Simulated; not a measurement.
# CrB2: a changed input and its effect

System: CrB2 (3 atoms in the cell).
Method of run 1: DFT, PBE, plane waves, PAW, spin-polarised.

The structure derives from an entry of the Crystallography Open Database. Text and figures count atoms from 1; the logs count them from 0 in places.

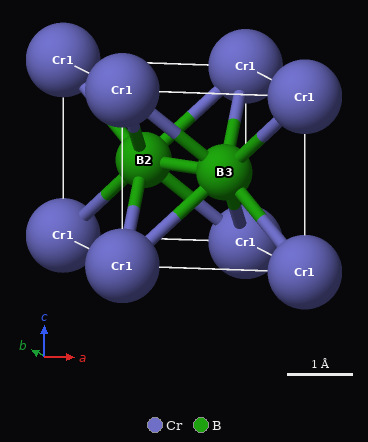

The structure as given in the input (ball-and-stick view of the cell of the calculation, seen slightly off an axis; atoms are numbered from 1 in the order of the input). Near neighbours in the crystal (not all of them lie inside the picture): Cr has 12 B at 2.17 Å; B has 3 B at 1.67 Å and 6 Cr at 2.17 Å.

### Input file, run 1
```yaml
crystal:
  lattice:
    - [2.9001658695, 0.0, 0.0]
    - [-1.4500829348, 2.5116173181, 0.0]
    - [0.0, 0.0, 2.7744027656]
  atoms:
    - { symbol: Cr, position: [0.0, 0.0, 0.0], spin: 0.2 }
    - { symbol: B, position: [0.3333333333, 0.6666666667, 0.5], spin: 0.2 }
    - { symbol: B, position: [0.6666666667, 0.3333333333, 0.5], spin: 0.2 }
basis:
  ecutwfc: 420
kpoints:
  mp_grid: { grid: [18, 18, 14] }
hamiltonian:
  xc: pbe
scf:
  occupations: { method: gaussian, width: 0.1 }
output:
  forces: true
  eigenvalues: true
  stress: true
magnetization:
  spin_polarized: true
```

Launched with:
```bash
dft run input.yaml --threads 1 --pin off --max-ram 2560MiB --backend cpu --events-out ev --progress --plain --runs-dir out
```

Hardware: 1 thread of Intel Xeon (Granite Rapids), 16 GiB of memory available, shared host.

### Output, shortened to warnings, some set-up lines, iterations and results (run 1)
```
WARN: the starting moments were not kept: the SCF closed with an absolute magnetisation of 2.0e-5 μB, where they sum to 0.6 μB in size (3 sites). That is at most 0.1 of that sum. Measured as dr2_m measures the in/out step, that magnetisation stands 4.5e-10 eV from none, at or under the dr2_threshold of 1.0e-7 eV: it is no larger than a step whose dr2_m would equal this threshold. The system may …
Basis set: ecut = 420 eV, 405 PW (Γ), exchange–correlation on 40×40×40 points (8 copies of the dense FFT grid, shifted against one another)
Symmetry: 24 space group operations
k-points: 296 of 4536
Initial density: superposition of atomic densities (chi_scale 0.1, normalization cell)
[...]
SCF iter   1: F=—  HF=-3675.340725 eV  |F-HF|=—  |Δ(HF+E_count)|=         —  Δρ=1.08e-1 (↑1.08e-1 ↓9.88e-2)  dr2=1.01e1  dr2_m=3.63e-2  M=0.112 μB ∫|m|=0.112 μB  β_m=0.30  …
SCF iter   2: F=—  HF=-3682.238349 eV  |F-HF|=—  |Δ(HF+E_count)|=    6.90e0  Δρ=5.74e-2 (↑5.74e-2 ↓5.57e-2)  dr2=3.51e0  dr2_m=1.60e-2  M=0.114 μB ∫|m|=0.114 μB  β_m=0.46  …
SCF iter   3: F=—  HF=-3689.629602 eV  |F-HF|=—  |Δ(HF+E_count)|=    7.39e0  Δρ=1.37e-2 (↑1.26e-2 ↓1.37e-2)  dr2=8.63e-2  dr2_m=1.80e-3  M=0.096 μB ∫|m|=0.096 μB  β_m=0.60  …
SCF iter   4: F=—  HF=-3690.272163 eV  |F-HF|=—  |Δ(HF+E_count)|=   6.43e-1  Δρ=4.91e-3 (↑4.34e-3 ↓4.91e-3)  dr2=1.29e-2  dr2_m=2.12e-4  M=0.079 μB ∫|m|=0.080 μB  β_m=0.78  …
SCF iter   5: F=—  HF=-3690.300326 eV  |F-HF|=—  |Δ(HF+E_count)|=   2.82e-2  Δρ=1.25e-3 (↑7.68e-4 ↓1.25e-3)  dr2=1.69e-4  dr2_m=1.19e-4  M=0.067 μB ∫|m|=0.068 μB  β_m=0.87  …
[... 30 lines ...]
SCF iter  22: F=-3690.303672 eV  HF=-3690.303672 eV  |F-HF|=4.61e-8  |Δ(HF+E_count)|=   6.80e-8  Δρ=1.66e-5 (↑1.66e-5 ↓5.13e-6)  dr2=6.23e-8  dr2_m=1.28e-8  M=-0.001 μB …
SCF iter  23: F=-3690.303672 eV  HF=-3690.303672 eV  |F-HF|=9.16e-9  |Δ(HF+E_count)|=   3.91e-8  Δρ=9.41e-6 (↑9.41e-6 ↓4.92e-6)  dr2=1.65e-8  dr2_m=2.71e-9  M=-0.001 μB …
SCF iter  24: F=-3690.303672 eV  HF=-3690.303672 eV  |F-HF|=1.12e-10  |Δ(HF+E_count)|=   8.44e-9  Δρ=1.30e-6 (↑1.30e-6 ↓7.12e-7)  dr2=2.57e-10  dr2_m=7.54e-11  M=-0.000 μB …
SCF iter  25: F=-3690.303672 eV  HF=-3690.303672 eV  |F-HF|=7.28e-12  |Δ(HF+E_count)|=  8.64e-11  Δρ=2.30e-7 (↑2.30e-7 ↓1.53e-7)  dr2=1.07e-11  dr2_m=3.58e-12  M=0.000 μB …
SCF 2 converged in 25 iterations: F = -3690.303672 eV  dr2 = 1.07e-11
the search or the solves at the SCF's close seem to have found levels that the self-consistency loop had missed (the run counts 1). By its estimate they hold under 1e-12 electrons; where the run keeps them, the occupations were computed again with them
WARN: the starting moments were not kept: the SCF closed with an absolute magnetisation of 2.0e-5 μB, where they sum to 0.6 μB in size (3 sites). That is at most 0.1 of that sum. Measured as dr2_m measures the in/out step, that magnetisation stands 4.5e-10 eV from none, at or under the …
SCF converged after 13 iterations
Magnetization: 0.0000 μB (10.0000 up, 10.0000 down)
Absolute magnetization: 0.0000 μB (∫|ρ↑−ρ↓|, with the PAW one-centre terms)
Spin contamination: 0.0000 ħ² per cell (⟨S²⟩ above its minimum at these occupations)
Per-site moments (μB) at R_I (Å): [(1.805618389690639e-5, 0.8969368072070798), (-3.4967047251942436e-8, 0.6906947624878929), (-3.4967047265575385e-8, 0.6906947624878929)]
Free energy (F): -3690.303672 eV
Harris-Foulkes:  -3690.303672 eV  (|F-HF|=4.96e-10)
Internal energy: -3690.293830 eV  (E = F + TS)
E sigma→0 (E₀):  -3690.298751 eV
Entropy (-TS):   -0.009842 eV (-3.281 meV/atom)
Fermi energy:    19.861728 eV
--- Per-component energies (eV) ---
  E_band       = -86.946328
[...]
```

For run 2 the input was changed thus:
```diff
-    - [2.9001658695, 0.0, 0.0]
-    - [-1.4500829348, 2.5116173181, 0.0]
-    - [0.0, 0.0, 2.7744027656]
+    - [2.9331626441, 0.0, 0.0]
+    - [-1.466581322, 2.5401933632, 0.0]
+    - [0.0, 0.0, 2.9897298995]
+  precision: f64
+  eigensolver: { kind: davidson }
```

Predict how the results change.

With the same functional and potentials, run 2 lies 93.9 meV per atom lower. The net moment of the cell goes from 0.00 to 0.92 μB. The pressure goes from 38.43 to 8.14 GPa. The volume per atom goes from 6.74 to 7.43 Å³. On the same kind of shared host run 2 took about 0.5 times as long.

### Output, shortened to warnings, some set-up lines, iterations and results (run 2)
```
Basis set: ecut = 420 eV, 405 PW (Γ), exchange–correlation on 40×40×40 points (8 copies of the dense FFT grid, shifted against one another)
Symmetry: 24 space group operations
k-points: 296 of 4536
Initial density: superposition of atomic densities (chi_scale 0.1, normalization cell)
[...]
SCF iter   1: F=—  HF=-3677.670499 eV  |F-HF|=—  |Δ(HF+E_count)|=         —  Δρ=1.00e-1 (↑1.00e-1 ↓9.23e-2)  dr2=1.00e1  dr2_m=3.50e-2  M=0.105 μB ∫|m|=0.105 μB  β_m=0.30  …
SCF iter   2: F=—  HF=-3683.651723 eV  |F-HF|=—  |Δ(HF+E_count)|=    5.98e0  Δρ=5.60e-2 (↑5.14e-2 ↓5.60e-2)  dr2=3.75e0  dr2_m=1.10e-2  M=0.174 μB ∫|m|=0.174 μB  β_m=0.47  …
SCF iter   3: F=—  HF=-3690.104763 eV  |F-HF|=—  |Δ(HF+E_count)|=    6.45e0  Δρ=3.29e-2 (↑3.29e-2 ↓2.18e-2)  dr2=5.66e-2  dr2_m=1.25e-1  M=0.509 μB ∫|m|=0.510 μB  β_m=0.59  …
SCF iter   4: F=—  HF=-3690.501335 eV  |F-HF|=—  |Δ(HF+E_count)|=   3.97e-1  Δρ=2.59e-2 (↑2.59e-2 ↓1.51e-2)  dr2=1.99e-2  dr2_m=8.32e-2  M=0.685 μB ∫|m|=0.688 μB  β_m=0.80  …
SCF iter   5: F=—  HF=-3690.580928 eV  |F-HF|=—  |Δ(HF+E_count)|=   7.96e-2  Δρ=6.12e-3 (↑3.79e-3 ↓6.12e-3)  dr2=1.91e-2  dr2_m=3.21e-4  M=0.854 μB ∫|m|=0.872 μB  β_m=0.81  …
SCF iter   6: F=—  HF=-3690.584840 eV  |F-HF|=—  |Δ(HF+E_count)|=   3.91e-3  Δρ=2.91e-3 (↑7.10e-4 ↓2.91e-3)  dr2=1.30e-3  dr2_m=5.83e-4  M=0.895 μB ∫|m|=0.919 μB  β_m=0.90  …
SCF iter   7: F=—  HF=-3690.585279 eV  |F-HF|=—  |Δ(HF+E_count)|=   4.39e-4  Δρ=9.29e-4 (↑9.29e-4 ↓8.30e-4)  dr2=3.92e-4  dr2_m=7.61e-5  M=0.925 μB ∫|m|=0.956 μB  β_m=0.87  …
SCF iter   8: F=—  HF=-3690.585490 eV  |F-HF|=—  |Δ(HF+E_count)|=   2.11e-4  Δρ=3.55e-4 (↑2.14e-4 ↓3.55e-4)  dr2=4.44e-5  dr2_m=8.43e-6  M=0.920 μB ∫|m|=0.950 μB  β_m=0.94  …
SCF iter   9: F=—  HF=-3690.585511 eV  |F-HF|=—  |Δ(HF+E_count)|=   2.08e-5  Δρ=2.11e-5 (↑1.53e-5 ↓2.11e-5)  dr2=2.87e-7  dr2_m=5.90e-9  M=0.917 μB ∫|m|=0.946 μB  β_m=0.91  …
SCF iter  10: F=—  HF=-3690.585511 eV  |F-HF|=—  |Δ(HF+E_count)|=   2.37e-7  Δρ=5.74e-6 (↑5.55e-6 ↓5.74e-6)  dr2=1.37e-8  dr2_m=1.46e-9  M=0.916 μB ∫|m|=0.946 μB  β_m=0.90  …
SCF iter  11: F=-3690.585511 eV  HF=-3690.585511 eV  |F-HF|=2.19e-8  |Δ(HF+E_count)|=   1.18e-9  Δρ=5.55e-6 (↑5.55e-6 ↓4.25e-6)  dr2=2.41e-8  dr2_m=2.88e-10  M=0.916 μB …
SCF 1 converged in 11 iterations: F = -3690.585511 eV  dr2 = 2.41e-8
  Residual-converged pass: ⟨swp⟩=2.0  Hψ=12856  notcnv=0  max |occ|·‖R‖ = 6.7e-6 eV (tolerance 6.7e-6 eV)  dr2=2.44e-8  dr2_m=2.87e-10  dr2_onsite=3.18e-9  max |Δocc| = 7.1e-9
the search or the solves at the SCF's close seem to have found levels that the self-consistency loop had missed (the run counts 4). By its estimate they hold under 1e-12 electrons; where the run keeps them, the occupations were computed again with them
SCF converged after 11 iterations
Magnetization: 0.9164 μB (10.4582 up, 9.5418 down)
Absolute magnetization: 0.9458 μB (∫|ρ↑−ρ↓|, with the PAW one-centre terms)
Spin contamination: 0.0113 ħ² per cell (⟨S²⟩ above its minimum at these occupations)
Per-site moments (μB) at R_I (Å): [(0.8445401207327953, 0.9317785706716875), (-0.003406359325330303, 0.6985531748830435), (-0.0034063593253303667, 0.6985531748830435)]
Free energy (F): -3690.585511 eV
Harris-Foulkes:  -3690.585511 eV  (|F-HF|=2.19e-8)
Internal energy: -3690.576000 eV  (E = F + TS)
E sigma→0 (E₀):  -3690.580756 eV
Entropy (-TS):   -0.009510 eV (-3.170 meV/atom)
Fermi energy:    17.515477 eV
--- Per-component energies (eV) ---
  E_band       = -121.700919
  E_kinetic    = 449.221155
  E_local      = -1420.366714  (includes V_loc(G=0)·N_el)
  E_nonlocal   = 102.428167
  E_hartree    = 626.075506
  E_xc         = -207.040086
  E_vxc        = -258.614650  (∫ρ·V_xc dr)
  E_paw        = -1353.490637  (= ΣΔE_a)
  E_vpaw       = -246.527611  (= ΣTr[D̂ρ^β])
  E_aug_tail   = 0.000405  (compensation charges beyond the density's cutoff)
  E_ewald      = -1887.403798
  E_smearing   = -0.009510  (= −TS)
  E_closure    = 0.000000  (closes the sum)
  Σ components = -3690.585511   (vs F -3690.585511, Δ=0.00e0)
--- Forces (eV/Å), atoms counted from 1 ---
  atom   1  Cr    -0.00000000     0.00000000     0.00000000
  atom   2  B     -0.00000000    -0.00000000     0.00000000
  atom   3  B      0.00000000     0.00000000     0.00000000
  max |Σ_I F_I| component: 3.70e-17 eV/Å
--- Stress (GPa, compression-positive) ---
        8.145806      -0.000000       0.000000
       -0.000000       8.145806       0.000000
        0.000000       0.000000       8.121794
  P = ⅓ Tr σ = 8.1378 GPa (81.378 kbar)
```

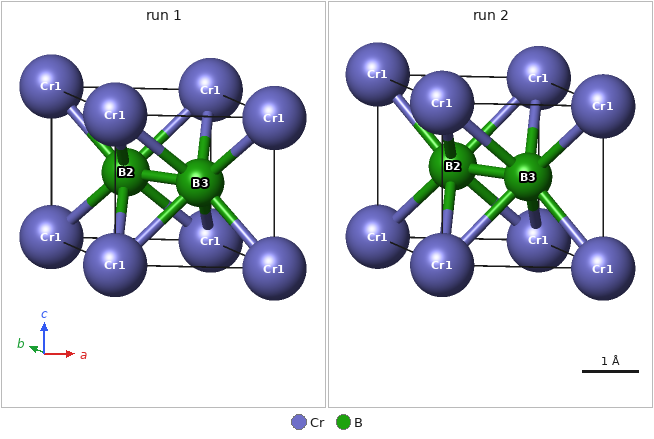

The two input geometries at one scale (ball-and-stick view of the cell of the calculation, seen slightly off an axis). The atoms keep their places relative to the cell (all moves are under 0.005 Å). The drawn cell changes as follows: a = b 2.900 → 2.933 Å (+1.1 %), c 2.774 → 2.990 Å (+7.8 %); the volume changes by +10.2 %. Among the contacts that change: Cr1–B2 2.174 → 2.259 Å, B2–B3 1.674 → 1.693 Å.

### The two runs side by side

```tsv
quantity	run 1	run 2
outcome	converged	converged
free energy per atom (eV)	−1230.1012	−1230.1952
energy per atom, smearing taken to zero (eV)	−1230.0996	−1230.1936
gap on the mesh (eV)	0.00	0.00
net moment of the cell (μB)	0.00	0.92
absolute moment of the cell (μB)	0.00	0.95
pressure (GPa)	38.43	8.14
volume per atom (Å³)	6.74	7.43
largest force (eV/Å)	0.000	0.000
irreducible k-points	296	296
plane waves at Γ	405	405
SCF iterations	–	11
wall time (shared host)	23 s	11 s
```

For run 1: Warnings: some starting moments were not kept. The cell is under a pressure of 38 GPa at this level, so it is not at its equilibrium volume. For run 2: The cell is under a pressure of 8.1 GPa at this level, so it is not at its equilibrium volume.
